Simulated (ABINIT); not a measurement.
# Quasiparticle gap of AlAs (F-43m) in ABINIT, part 2 of 3

How does a plane-wave GW calculation on AlAs (F-43m) run from the first input to the gap?

ABINIT 10.8.3; LDA and many-body steps on it, plane waves. Known limits of the many-body steps: not at the basis limit; exchange with frozen shells missing; no spin-orbit coupling; coarse k mesh.

So far. Step 2 (Ground state): The gap is indirect, with the least direct gap 0.48 eV higher.

## Step 3: Bands along the symmetry lines

Level of this step: DFT, LDA, plane waves, norm-conserving pseudopotentials (ABINIT).

Levels along a band path, at the cheap level, show where the edges lie and whether the meshes to come will hold them.

The input, run.abi:

```
acell 3*1.0 Angstrom
rprim 
  -0.000000000000 2.830400000000 2.830400000000
  2.830400000000 0.000000000000 2.830400000000
  2.830400000000 2.830400000000 0.000000000000
ntypat 2
znucl 13 33
natom 2
typat 1 2
xred 
  0.000000000000 0.000000000000 0.000000000000
  0.250000000000 0.250000000000 0.250000000000
pp_dirpath "pseudos"
pseudos "Al.upf, As.upf"
ecut 34
iscf -2
irdden 1
kptopt 0
nkpt 50
kpt 
  0.00000000 0.00000000 0.00000000
  -0.06250000 -0.06250000 0.00000000
  -0.12500000 -0.12500000 0.00000000
  -0.18750000 -0.18750000 0.00000000
  -0.25000000 -0.25000000 0.00000000
  -0.31250000 -0.31250000 0.00000000
  -0.37500000 -0.37500000 0.00000000
  -0.43750000 -0.43750000 0.00000000
  -0.50000000 -0.50000000 0.00000000
  -0.48437500 -0.48437500 0.03125000
  -0.46875000 -0.46875000 0.06250000
  -0.45312500 -0.45312500 0.09375000
  -0.43750000 -0.43750000 0.12500000
  -0.42187500 -0.42187500 0.15625000
  -0.40625000 -0.40625000 0.18750000
  -0.39062500 -0.39062500 0.21875000
  -0.37500000 -0.37500000 0.25000000
  -0.37500000 0.00000000 0.37500000
  -0.32812500 0.00000000 0.32812500
  -0.28125000 0.00000000 0.28125000
  -0.23437500 0.00000000 0.23437500
  -0.18750000 0.00000000 0.18750000
  -0.14062500 0.00000000 0.14062500
  -0.09375000 0.00000000 0.09375000
  -0.04687500 0.00000000 0.04687500
  0.00000000 0.00000000 0.00000000
  0.00000000 0.00000000 0.06250000
  0.00000000 0.00000000 0.12500000
  0.00000000 0.00000000 0.18750000
  0.00000000 0.00000000 0.25000000
  0.00000000 0.00000000 0.31250000
  0.00000000 0.00000000 0.37500000
  0.00000000 0.00000000 0.43750000
  -0.00000000 -0.00000000 0.50000000
  -0.06250000 -0.03125000 0.46875000
  -0.12500000 -0.06250000 0.43750000
  -0.18750000 -0.09375000 0.40625000
  -0.25000000 -0.12500000 0.37500000
  -0.31250000 -0.15625000 0.34375000
  -0.37500000 -0.18750000 0.31250000
  -0.43750000 -0.21875000 0.28125000
  -0.50000000 -0.25000000 0.25000000
  -0.50000000 -0.28125000 0.21875000
  -0.50000000 -0.31250000 0.18750000
  -0.50000000 -0.34375000 0.15625000
  -0.50000000 -0.37500000 0.12500000
  -0.50000000 -0.40625000 0.09375000
  -0.50000000 -0.43750000 0.06250000
  -0.50000000 -0.46875000 0.03125000
  -0.50000000 -0.50000000 0.00000000
istwfk *1
nband 16
nbdbuf 2
tolwfr 1e-08
nstep 40
prtwf 0
prtvol 0
indata_prefix "in"
outdata_prefix "out"
tmpdata_prefix "tmp"
```

The run is started by

```bash
$ OMP_NUM_THREADS=1 mpirun -n 4 abinit run.abi > log
```

Numbers of over 12 decimals in the logs are rounded to 6 here.

The program printed:

```text
.Version 10.8.3 of ABINIT. v10.8.2 released Aug 2026.

 Symmetries : space group F-4 3 m (#216); Bravais cF (face-center cubic)
[... echo of the input left out ...]
== DATASET  1 ==================================================================
-   mpi_nproc: 4, omp_nthreads: 1 (-1 if OMP is not activated)

--- !DatasetInfo
iteration_state: {dtset: 1, }
dimensions: {natom: 2, nkpt: 50, mband: 16, nsppol: 1, nspinor: 1, nspden: 1, mpw: 2922, }
cutoff_energies: {ecut:  34.0, pawecutdg:  -1.0, }
electrons: {nelect:   1.80000000E+01, charge:   0.00000000E+00, occopt:   1.00000000E+00, tsmear:   1.00000000E-02, }

 Real(R)+Recip(G) space primitive vectors, cartesian coordinates (Bohr,Bohr^-1):
 R(1)=  0.0000000  5.3486808  5.3486808  G(1)= -0.0934810  0.0934810  0.0934810
 R(2)=  5.3486808  0.0000000  5.3486808  G(2)=  0.0934810 -0.0934810  0.0934810
 R(3)=  5.3486808  5.3486808  0.0000000  G(3)=  0.0934810  0.0934810 -0.0934810
 Unit cell volume ucvol=  3.0603426E+02 bohr^3
 Angles (23,13,12)=  6.00000000E+01  6.00000000E+01  6.00000000E+01 degrees

 getcut: wavevector=  0.0000  0.0000  0.0000  ngfft=  40  40  40
         ecut(hartree)=     34.000   => boxcut(ratio)=   2.01462

--- Pseudopotential description ------------------------------------------------
- Al Generated using ONCVPSP code by D. R. Hamann
- 13.00000   3.00000  180309                  znucl, zion, pspdat
12 -1012 2 -1 1854                            pspcod,pspxc,lmax,lloc,mmax
     nproj     2     2     2
  pspatm : epsatm=    0.57439143
         --- l  ekb(1:nproj) -->
             0    5.725870    0.726131
             1    6.190420    0.914022
             2   -4.229503   -0.925599
 pspatm: atomic psp has been read  and splines computed

- As Generated using ONCVPSP code by D. R. Hamann
- 33.00000  15.00000  180309                  znucl, zion, pspdat
12 -1012 2 -1 1326                            pspcod,pspxc,lmax,lloc,mmax
     nproj     2     2     2
  pspatm : epsatm=   28.05037194
         --- l  ekb(1:nproj) -->
[...]
pspatm: atomic psp has been read  and splines computed

--------------------------------------------------------------------------------

================================================================================
 prteigrs : about to open file out_EIG
 Non-SCF case, kpt    1 (  0.00000  0.00000  0.00000), residuals and eigenvalues=
  3.22E-09  6.04E-09  8.55E-09  3.09E-09  7.31E-09  4.17E-09  3.65E-09  5.68E-09
  8.54E-09  5.61E-09  1.56E-09  4.35E-09  8.80E-09  4.19E-09  6.04E-09  8.06E-08
 -1.1354E+00 -1.1354E+00 -1.1354E+00 -1.1350E+00 -1.1350E+00 -3.0167E-01
  1.3630E-01  1.3630E-01  1.3630E-01  2.0372E-01  2.9299E-01  2.9299E-01
  2.9299E-01  4.5370E-01  4.7043E-01  4.7043E-01
 Non-SCF case, kpt    2 ( -0.06250 -0.06250  0.00000), residuals and eigenvalues=
  5.43E-09  1.70E-09  2.46E-09  3.48E-09  9.03E-09  8.42E-09  5.98E-09  2.49E-09
[...]
-1.1353E+00 -1.1352E+00 -1.1352E+00 -1.1349E+00 -1.1348E+00 -2.9978E-01
[...]
3.0116E-01  4.4600E-01  4.6555E-01  4.7299E-01
 Non-SCF case, kpt    3 ( -0.12500 -0.12500  0.00000), residuals and eigenvalues=
[...]
3.2256E-01  4.0723E-01  4.8063E-01  4.9496E-01
[...]
Non-SCF case, kpt   49 ( -0.50000 -0.46875  0.03125), residuals and eigenvalues=
[...]
Non-SCF case, kpt   50 ( -0.50000 -0.50000  0.00000), residuals and eigenvalues=
[...]
-1.1355E+00 -1.1355E+00 -1.1354E+00 -1.1350E+00 -1.1349E+00 -2.3025E-01
 -6.3729E-02  5.6456E-02  5.6456E-02  1.8594E-01  2.1763E-01  5.1103E-01
[...]
--- !ResultsGS
iteration_state: {dtset: 1, }
comment   : Summary of ground state results
lattice_vectors:
- [ -0.0000000,   5.3486808,   5.3486808, ]
- [  5.3486808,   0.0000000,   5.3486808, ]
- [  5.3486808,   5.3486808,   0.0000000, ]
lattice_lengths: [   7.56418,    7.56418,    7.56418, ]
lattice_angles: [ 60.000,  60.000,  60.000, ] # degrees, (23, 13, 12)
lattice_volume:   3.0603426E+02
convergence: {deltae:  0.000E+00, res2:  0.000E+00, residm:  9.986E-09, diffor:  0.000E+00, }
etotal    :  -1.08364152E+02
entropy   :   0.00000000E+00
fermie    :   1.36295806E-01
cartesian_stress_tensor: null
pressure_GPa: null
xred      :
- [  0.0000E+00,   0.0000E+00,   0.0000E+00, Al]
- [  2.5000E-01,   2.5000E-01,   2.5000E-01, As]
cartesian_forces: null
force_length_stats: {min: null, max: null, mean: null, }

 Integrated electronic density in atomic spheres:
 ------------------------------------------------
 Atom  Sphere_radius  Integrated_density
[...]
================================================================================

 ----iterations are completed or convergence reached----

 Mean square residual over all n,k,spin=   52.727E-10; max=  99.863E-10
 reduced coordinates (array xred) for    2 atoms
       0.000000000000      0.000000000000      0.000000000000
       0.250000000000      0.250000000000      0.250000000000

 cartesian coordinates (angstrom) at end:
    1      0.000000     0.000000     0.000000
    2      1.415200     1.415200     1.415200
 length scales=  1.889726125908  1.889726125908  1.889726125908 bohr
              =  1.000000000000  1.000000000000  1.000000000000 angstroms
 prteigrs : about to open file out_EIG
 Eigenvalues (hartree) for nkpt=  50  k points:
 kpt#   1, nband= 16, wtk=  1.00000, kpt=  0.0000  0.0000  0.0000 (reduced coord)
[...]
kpt#   2, nband= 16, wtk=  1.00000, kpt= -0.0625 -0.0625  0.0000 (reduced coord)
[...]
kpt#   3, nband= 16, wtk=  1.00000, kpt= -0.1250 -0.1250  0.0000 (reduced coord)
[...]
kpt#  49, nband= 16, wtk=  1.00000, kpt= -0.5000 -0.4687  0.0313 (reduced coord)
[...]
kpt#  50, nband= 16, wtk=  1.00000, kpt= -0.5000 -0.5000  0.0000 (reduced coord)
  -1.13550   -1.13550   -1.13537   -1.13503   -1.13487   -0.23025   -0.06373    0.05646
   0.05646    0.18594    0.21763    0.51103    0.51103    0.56045    0.60131    0.60369

== END DATASET(S) ==============================================================
================================================================================

 -outvars: echo values of variables after computation  --------
            nband          16
             nkpt          50
          spgroup         216
 [... the other variables as echoed above ...]

 Calculation completed.
```

Wall time 17 s (4 MPI ranks of Intel Xeon Platinum 8375C at 2.90GHz (Ice Lake), shared host); peak memory 0.31 GiB; 66 s of CPU time.

Numbers from this step:

```yaml
gap: 1.351 eV
k_of_the_valence_top: 0, 0, 0
k_of_the_conduction_bottom: -0.5, -0.5, 0
least_direct_gap: 1.835 eV
```

The gap is 1.351 eV, as in the run before at this level.

The electronic bands at the labelled points (eV, zero at the top of the highest filled band):

| point | band 6 | band 7 | band 8 | band 9 | band 10 | band 11 | band 12 | band 13 |
| --- | --- | --- | --- | --- | --- | --- | --- | --- |
| Γ | -11.92 | 0.00 | 0.00 | 0.00 | 1.83 | 4.26 | 4.26 | 4.26 |
| X | -9.97 | -5.44 | -2.17 | -2.17 | 1.35 | 2.21 | 10.20 | 10.20 |
| U | -10.00 | -5.19 | -3.43 | -1.80 | 2.16 | 4.90 | 8.12 | 8.20 |
| jump to K | -10.00 | -5.19 | -3.43 | -1.80 | 2.16 | 4.90 | 8.12 | 8.20 |
| Γ | -11.92 | 0.00 | 0.00 | 0.00 | 1.83 | 4.26 | 4.26 | 4.26 |
| L | -10.51 | -5.59 | -0.82 | -0.82 | 2.01 | 4.66 | 4.66 | 7.60 |
| W | -9.94 | -5.10 | -3.19 | -2.84 | 4.26 | 5.57 | 5.62 | 6.00 |
| X | -9.97 | -5.44 | -2.17 | -2.17 | 1.35 | 2.21 | 10.20 | 10.20 |

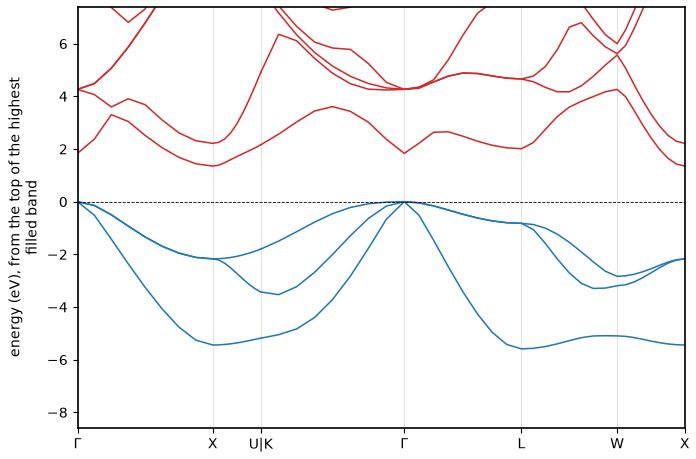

Electronic bands along the path; lines of filled and empty bands in two colours.

## Step 4: Empty states on the mesh, 4×4×4 mesh, 43 bands

The sums over transitions need many empty states on a uniform mesh; this step solves for them.

The input, run.abi:

```
acell 3*1.0 Angstrom
rprim 
  -0.000000000000 2.830400000000 2.830400000000
  2.830400000000 0.000000000000 2.830400000000
  2.830400000000 2.830400000000 0.000000000000
ntypat 2
znucl 13 33
natom 2
typat 1 2
xred 
  0.000000000000 0.000000000000 0.000000000000
  0.250000000000 0.250000000000 0.250000000000
pp_dirpath "pseudos"
pseudos "Al.upf, As.upf"
ecut 34
ngkpt 4 4 4
nshiftk 1
shiftk 0 0 0
kptopt 1
chksymbreak 0
iscf -2
irdden 1
istwfk *1
nband 43
nbdbuf 4
tolwfr 1e-09
nstep 60
prtvol 0
indata_prefix "in"
outdata_prefix "out"
tmpdata_prefix "tmp"
```

The program printed:

```text
.Version 10.8.3 of ABINIT. v10.8.2 released Aug 2026.

 Symmetries : space group F-4 3 m (#216); Bravais cF (face-center cubic)
[... echo of the input left out ...]
== DATASET  1 ==================================================================
-   mpi_nproc: 4, omp_nthreads: 1 (-1 if OMP is not activated)

--- !DatasetInfo
iteration_state: {dtset: 1, }
dimensions: {natom: 2, nkpt: 8, mband: 43, nsppol: 1, nspinor: 1, nspden: 1, mpw: 2914, }
cutoff_energies: {ecut:  34.0, pawecutdg:  -1.0, }
electrons: {nelect:   1.80000000E+01, charge:   0.00000000E+00, occopt:   1.00000000E+00, tsmear:   1.00000000E-02, }

 Real(R)+Recip(G) space primitive vectors, cartesian coordinates (Bohr,Bohr^-1):
 R(1)=  0.0000000  5.3486808  5.3486808  G(1)= -0.0934810  0.0934810  0.0934810
 R(2)=  5.3486808  0.0000000  5.3486808  G(2)=  0.0934810 -0.0934810  0.0934810
 R(3)=  5.3486808  5.3486808  0.0000000  G(3)=  0.0934810  0.0934810 -0.0934810
 Unit cell volume ucvol=  3.0603426E+02 bohr^3
 Angles (23,13,12)=  6.00000000E+01  6.00000000E+01  6.00000000E+01 degrees

 getcut: wavevector=  0.0000  0.0000  0.0000  ngfft=  40  40  40
         ecut(hartree)=     34.000   => boxcut(ratio)=   2.01462

--- Pseudopotential description ------------------------------------------------
- Al Generated using ONCVPSP code by D. R. Hamann
- 13.00000   3.00000  180309                  znucl, zion, pspdat
12 -1012 2 -1 1854                            pspcod,pspxc,lmax,lloc,mmax
     nproj     2     2     2
  pspatm : epsatm=    0.57439143
         --- l  ekb(1:nproj) -->
             0    5.725870    0.726131
             1    6.190420    0.914022
             2   -4.229503   -0.925599
 pspatm: atomic psp has been read  and splines computed

- As Generated using ONCVPSP code by D. R. Hamann
- 33.00000  15.00000  180309                  znucl, zion, pspdat
12 -1012 2 -1 1326                            pspcod,pspxc,lmax,lloc,mmax
     nproj     2     2     2
  pspatm : epsatm=   28.05037194
         --- l  ekb(1:nproj) -->
[...]
pspatm: atomic psp has been read  and splines computed

--------------------------------------------------------------------------------

================================================================================
 prteigrs : about to open file out_EIG
 Non-SCF case, kpt    1 (  0.00000  0.00000  0.00000), residuals and eigenvalues=
  3.60E-10  4.42E-10  4.77E-10  7.57E-10  7.17E-10  2.20E-10  1.58E-10  4.40E-10
  9.11E-10  8.01E-10  1.42E-10  2.33E-10  4.74E-10  5.35E-10  3.83E-10  8.24E-10
  1.20E-10  3.22E-10  8.52E-10  1.65E-10  2.09E-10  3.71E-10  4.72E-10  4.01E-10
[...]
-1.1354E+00 -1.1354E+00 -1.1354E+00 -1.1350E+00 -1.1350E+00 -3.0167E-01
  1.3630E-01  1.3630E-01  1.3630E-01  2.0372E-01  2.9299E-01  2.9299E-01
  2.9299E-01  4.5370E-01  4.7043E-01  4.7043E-01  5.5365E-01  5.5365E-01
  5.5365E-01  6.7473E-01  1.0027E+00  1.0027E+00  1.0027E+00  1.0785E+00
  1.0785E+00  1.0848E+00  1.0848E+00  1.0848E+00  1.1518E+00  1.1518E+00
  1.1518E+00  1.4412E+00  1.4671E+00  1.4671E+00  1.4671E+00  1.5360E+00
  1.5360E+00  1.6188E+00  1.6188E+00  1.6188E+00  1.6326E+00  1.6327E+00
  1.6399E+00
 prteigrs : prtvol=0 or 1, do not print more k-points.

--- !ResultsGS
iteration_state: {dtset: 1, }
comment   : Summary of ground state results
lattice_vectors:
- [ -0.0000000,   5.3486808,   5.3486808, ]
- [  5.3486808,   0.0000000,   5.3486808, ]
- [  5.3486808,   5.3486808,   0.0000000, ]
lattice_lengths: [   7.56418,    7.56418,    7.56418, ]
lattice_angles: [ 60.000,  60.000,  60.000, ] # degrees, (23, 13, 12)
lattice_volume:   3.0603426E+02
convergence: {deltae:  0.000E+00, res2:  0.000E+00, residm:  9.996E-10, diffor:  0.000E+00, }
etotal    :  -1.08364152E+02
entropy   :   0.00000000E+00
fermie    :   1.36295806E-01
cartesian_stress_tensor: null
pressure_GPa: null
xred      :
- [  0.0000E+00,   0.0000E+00,   0.0000E+00, Al]
- [  2.5000E-01,   2.5000E-01,   2.5000E-01, As]
cartesian_forces: null
force_length_stats: {min: null, max: null, mean: null, }

 Integrated electronic density in atomic spheres:
 ------------------------------------------------
 Atom  Sphere_radius  Integrated_density
[...]
================================================================================

 ----iterations are completed or convergence reached----

 Mean square residual over all n,k,spin=   48.900E-11; max=  99.963E-11
 reduced coordinates (array xred) for    2 atoms
[...]
0.250000000000      0.250000000000      0.250000000000

 cartesian coordinates (angstrom) at end:
    1      0.000000     0.000000     0.000000
    2      1.415200     1.415200     1.415200
 length scales=  1.889726125908  1.889726125908  1.889726125908 bohr
              =  1.000000000000  1.000000000000  1.000000000000 angstroms
 prteigrs : about to open file out_EIG
 Eigenvalues (hartree) for nkpt=   8  k points:
 kpt#   1, nband= 43, wtk=  0.01563, kpt=  0.0000  0.0000  0.0000 (reduced coord)
[...]
1.07847    1.08481    1.08481    1.08481    1.15177    1.15177    1.15177    1.44122
   1.46708    1.46708    1.46708    1.53602    1.53602    1.61876    1.61876    1.61876
   1.63259    1.63268    1.63986
 prteigrs : prtvol=0 or 1, do not print more k-points.

== END DATASET(S) ==============================================================
================================================================================

 -outvars: echo values of variables after computation  --------
            nband          43
             nkpt           8
          spgroup         216
 [... the other variables as echoed above ...]

 Calculation completed.
```

Elapsed: 13 s, on 4 MPI ranks; peak memory 0.3 GiB.

This step gave:

```yaml
gap: 1.351 eV
k_of_the_valence_top: 0, 0, 0
k_of_the_conduction_bottom: 0.5, 0.5, 0
least_direct_gap: 1.835 eV
k_points_computed: 8
lowest_point_of_the_top_converged_band_above_the_valence_top: 35.02 eV
```

On this mesh the gap is 1.351 eV.

## Step 5: Screening, 4×4×4 mesh, 39 bands, screening to 106.1 eV

The RPA dielectric matrix is built and inverted for each q.

This step: RPA screening on LDA, plane waves, norm-conserving pseudopotentials.

Changes to run.abi since step 4:

```diff
@@ -20,10 +20,11 @@
 chksymbreak 0
-iscf -2
-irdden 1
 istwfk *1
-nband 43
-nbdbuf 4
-tolwfr 1e-09
-nstep 60
-prtvol 0
+occopt 1
+irdwfk 1
+optdriver 3
+nband 39
+ecuteps 3.9
+inclvkb 2
+awtr 1
+symchi 1
 indata_prefix "in"
```

The program printed:

```text
.Version 10.8.3 of ABINIT. v10.8.2 released Aug 2026.

 Symmetries : space group F-4 3 m (#216); Bravais cF (face-center cubic)
[... echo of the input left out ...]
== DATASET  1 ==================================================================
-   mpi_nproc: 4, omp_nthreads: 1 (-1 if OMP is not activated)

--- !DatasetInfo
iteration_state: {dtset: 1, }
dimensions: {natom: 2, nkpt: 8, mband: 39, nsppol: 1, nspinor: 1, nspden: 1, mpw: 2914, }
cutoff_energies: {ecut:  34.0, pawecutdg:  -1.0, }
electrons: {nelect:   1.80000000E+01, charge:   0.00000000E+00, occopt:   1.00000000E+00, tsmear:   1.00000000E-02, }

 SCREENING: Calculation of the susceptibility and dielectric matrices

 Based on a program developped by R.W. Godby, V. Olevano, G. Onida, and L. Reining.
 Incorporated in ABINIT by V. Olevano, G.-M. Rignanese, and M. Torrent.
.Using double precision arithmetic ; gwpc =  8

[... cell and pseudopotentials left out ...]
--------------------------------------------------------------------------------

 ==== K-mesh for the wavefunctions ====
 Number of points in the irreducible wedge :     8
[... list of points left out ...]
 Together with 24 symmetry operations and time-reversal symmetry
 yields    64 points in the full Brillouin Zone.

 ==== Q-mesh for the screening function ====
 Number of points in the irreducible wedge :     8
[... list of points left out ...]
 Together with 24 symmetry operations and time-reversal symmetry
 yields    64 points in the full Brillouin Zone.

 setmesh: FFT mesh size selected  =    27x   27x   27
          total number of points  =        19683

 vcoul_init : cutoff-mode = AUXILIARY_FUNCTION
 q-points for optical limit:   1
     1)      0.000010    0.000020    0.000030

- screening: taking advantage of time-reversal symmetry
- Maximum band index for partially occupied states nbvw = 9
- Remaining bands to be divided among processors   nbcw = 30
- Number of bands treated by each node ~7

 Number of electrons calculated from density =   18.0000; Expected =   18.0000
 average of density, n =  0.058817
 r_s =    1.5952
 omega_plasma =   23.3941 [eV]

 calculating chi0 at frequencies [eV] :
  1    0.000000E+00    0.000000E+00
  2    0.000000E+00    2.339413E+01

--------------------------------------------------------------------------------
  q-point number  1        q = ( 0.000000, 0.000000, 0.000000) [r.l.u.]
--------------------------------------------------------------------------------
[... chi0 elements left out ...]
 For q-point:  0.000010 0.000020 0.000030
  dielectric constant =  15.7611
  dielectric constant without local fields =  17.6744

  Average fulfillment of the sum rule on Im[epsilon] for q-point    1 :     37.88  [%]
[... wings left out ...]
  q-point number  2        q = ( 0.250000, 0.000000, 0.000000) [r.l.u.]
--------------------------------------------------------------------------------
[... chi0 elements left out ...]
  Average fulfillment of the sum rule on Im[epsilon] for q-point    2 :     48.60  [%]

 [... 6 further q-points ...]
```

Run time: 7.3 s. Hardware: 4 MPI ranks; peak memory 0.51 GiB.

Numbers from this step:

- ε∞ with local fields, on this mesh, along the program's q direction: 15.76
- the same without local fields: 17.67
- plasma frequency: 23.39 eV
- plane waves in the screening matrix: 113

Local fields lower ε∞ by 11 %. On a Γ-centred mesh this coarse the value itself is usually too large, while a short band sum pulls it down.

[end of part 2 of 3]

[Paths, hosts, dates, memory and timing lines, banners, echoed tables and standing remarks are left out of the program output.]

[Logs are printed without paths, hosts, clocks, repeated set-up lines and the standing remarks that a program may print on its own settings, such as how far it seeks lower states.]

[Runs of the session that timed out or met a known fault of the program may be left out.]

[Hosts, paths, dates, database ids (printed as entryN), source tags and the programs' standing remarks are cut or masked in the printed files.]

[G0W0 gaps are taken among the corrected bands and points alone; a level outside them can change the order at an edge.]

[Where the unnamed code stands beside ABINIT at settings called matched, ABINIT's density can come from a denser mesh and the files from another edition; pairs whose starting gaps differed by over 0.03 eV were left out, so agreement reads better than it is.]
